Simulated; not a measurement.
# TiH₄+ (doublet): wave-function methods side by side, def2-SVP

Aim: climb from Hartree-Fock through coupled cluster for TiH₄+ (doublet) at one geometry and basis, and see what each rung misses.

Method: def2-SVP, core rule «outside noble gas», up to 9 orbitals frozen; program: unnamed code, Gaussian basis.

To be run: UHF; CCSD(T) on ROHF; CCSD(T) on UHF; CISD; CCSDT(Q) on ROHF; CCSDT(Q) on UHF; CCSDTQ on ROHF.

17 further runs of the same task are left out: 11 for a known fault of the program, 6 set aside as unsound or not needed.

## (1) What is computed

The geometry is a PBE0/def2-TZVP stationary point (not a proven minimum) of the parent state, kept for this charge and spin.

5 atoms, charge 1, spin multiplicity 2.

Atoms are counted from 1 here; the program's logs count them from 0.

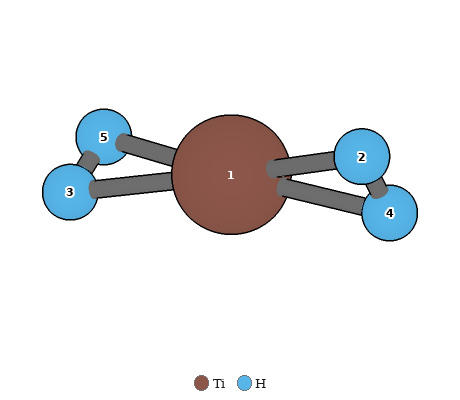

The structure; titanium brown, hydrogen blue; atoms are numbered from 1 in the order of the file.

In the tables R marks a restricted open-shell determinant and U an unrestricted one; energies count from the table's Hartree-Fock row.

## (2) UHF

Contents of in.yaml:

```yaml
crystal:
  periodic: [false, false, false]
  atoms:
    - {symbol: Ti, position_ang: [0.000000, 0.000000, 0.000000]}
    - {symbol: H, position_ang: [0.260951, 0.293926, -1.936328]}
    - {symbol: H, position_ang: [0.260948, -0.293929, 1.936328]}
    - {symbol: H, position_ang: [-0.260951, -0.293926, -1.936328]}
    - {symbol: H, position_ang: [-0.260948, 0.293929, 1.936328]}
basis:
  gaussian: {orbitals: def2-SVP}
total_charge: 1
magnetization: {spin_polarized: true, initial_magnetization: 1}
hamiltonian: {xc: hf}
output: {orbitals: {seedname: orbitals}}
```

On the command line:

```console
$ dft run in.yaml --threads 1 --pin off --events-out ev --progress --plain --max-ram 3968MiB --backend cpu
```

The program printed, cut to the lines that bear on the results:

```text
Functional definition: HF
  name "HF"
  cite "Fock, Z. Phys. 61, 126 (1930) doi:10.1007/BF01340294"
  parent pbe
[...]
558 factors; integrals over basis functions are off by at most 1.2e-3 eV
[...]
mean field -23137.87032878 eV, -850.3010511707 hartree, gradient 2.8e-6 eV, S^2 1.753149; 12 other end points of the search recorded, 0 dependent functions left out
reference -23137.87032878 eV, -850.3010511707 hartree; 13, 12 occupied and 38, 39 virtual orbitals, 558 factors
Total energy: -23137.87032878 eV, -850.3010511707 hartree
```

It took 11 s on 1 thread of AMD EPYC 7R13, shared host.

From the report: ⟨S²⟩ of the determinant 1.753 (pure doublet: 0.75). The determinant is far from a pure spin state, so its energy mixes those of several spin states (harmless only where they are near-degenerate, as at dissociation).

## (3) CCSD(T) on ROHF

Edit in.yaml of step 2 so:

```diff
@@ -11,4 +11,3 @@
 total_charge: 1
-magnetization: {spin_polarized: true, initial_magnetization: 1}
-hamiltonian: {xc: hf}
-output: {orbitals: {seedname: orbitals}}
+magnetization: {spin_polarized: false, initial_magnetization: 1}
+correlation: {method: ccsd_t, electrons: outside_noble_gas}
```

Launched as before.

The program printed, cut to the lines that bear on the results:

```text
Functional definition: HF
  name "HF"
  cite "Fock, Z. Phys. 61, 126 (1930) doi:10.1007/BF01340294"
  parent pbe
[...]
558 factors; integrals over basis functions are off by at most 1.2e-3 eV
[...]
mean field -23136.93349296 eV, -850.2666230894 hartree, gradient 1.5e-9 eV, S^2 0.750000; 56 other end points of the search recorded, 0 dependent functions left out
[...]
9 core orbitals not correlated: weight in the atoms' cores, before any rotation towards them, 0.998 or more for the frozen orbitals, at most 0.001 for the correlated occupied ones
reference -23136.71456491 eV, -850.2585776321 hartree; 4, 3 occupied and 38, 39 virtual orbitals, 558 factors
second order -2.61554121 eV of doubles, -0.00302079 eV of singles
cycle   1  -3.53437067 eV  change   -1.1e-6 eV  update   8.3e-6
perturbative correction -0.09869596 eV, -0.0036270097 hartree
Total energy: -23140.34763154 eV, -850.3920903683 hartree
```

Run time: 2.6 min. Hardware: 1 thread of AMD EPYC 7R13, shared host.

From the report: correlation -3.6331 eV; T1 0.024; largest double amplitude 0.14.

## (4) CCSD(T) on UHF

Edit in.yaml of step 3 so:

```diff
@@ -11,3 +11,3 @@
 total_charge: 1
-magnetization: {spin_polarized: false, initial_magnetization: 1}
+magnetization: {spin_polarized: true, initial_magnetization: 1}
 correlation: {method: ccsd_t, electrons: outside_noble_gas}
```

Same command.

The program printed, cut to the lines that bear on the results:

```text
Functional definition: HF
  name "HF"
  cite "Fock, Z. Phys. 61, 126 (1930) doi:10.1007/BF01340294"
  parent pbe
[...]
558 factors; integrals over basis functions are off by at most 1.2e-3 eV
[...]
mean field -23137.87032878 eV, -850.3010511707 hartree, gradient 1.8e-11 eV, S^2 1.753149; 78 other end points of the search recorded, 0 dependent functions left out
determinant -23137.87032878 eV, -850.3010511707 hartree, with singles and doubles -23140.83652241 eV, -850.4100567762 hartree
[...]
second order -2.12543139 eV of doubles, -0.00000000 eV of singles
cycle   1  -3.07141807 eV  change    2.3e-7 eV  update   8.0e-6
[...]
cycle   6  -3.07139424 eV  change    1.8e-6 eV  update   2.5e-6
perturbative correction -0.13295432 eV, -0.0048859810 hartree
WARN: the results are in doubt because among natural orbitals the method converges to other amplitudes
Total energy: -23141.07467733 eV, -850.4188088082 hartree
In doubt: among natural orbitals the method converges to other amplitudes
```

Wall time 3.5 min (1 thread of AMD EPYC 7R13, shared host).

From the report: ⟨S²⟩ of the determinant 1.753 (pure doublet: 0.75); correlation -3.2043 eV; T1 0.043; largest double amplitude 0.24. The determinant is far from a pure spin state, so its energy mixes those of several spin states (harmless only where they are near-degenerate, as at dissociation). Mind the lines of doubt at the end of the log.

## (5) CISD

Edit in.yaml of step 4 so:

```diff
@@ -11,3 +11,3 @@
 total_charge: 1
-magnetization: {spin_polarized: true, initial_magnetization: 1}
-correlation: {method: ccsd_t, electrons: outside_noble_gas}
+magnetization: {spin_polarized: false, initial_magnetization: 1}
+correlation: {active_space: {ras: {orbitals: [3, 1, 38], electrons: 7, max_holes: 2, max_particles: 2}, fixed_orbitals: true}}
```

Same command.

The program printed, cut to the lines that bear on the results:

```text
Functional definition: HF
  name "HF"
  cite "Fock, Z. Phys. 61, 126 (1930) doi:10.1007/BF01340294"
  parent pbe
[...]
558 factors; integrals over basis functions are off by at most 1.2e-3 eV
[...]
mean field -23136.93349296 eV, -850.2666230894 hartree, gradient 1.5e-9 eV, S^2 0.750000; 42 other end points of the search recorded, 0 dependent functions left out
reference -23136.93349296 eV, -850.2666230894 hartree; 13, 12 occupied and 38, 39 virtual orbitals, 558 factors
state -23140.09445185 eV, -850.3827861860 hartree
Total energy: -23140.09445185 eV, -850.3827861860 hartree
```

Run time: 14 s. Hardware: 1 thread of AMD EPYC 7R13, shared host.

From the report: 17,590 determinants.

[end of part 1 of 3]
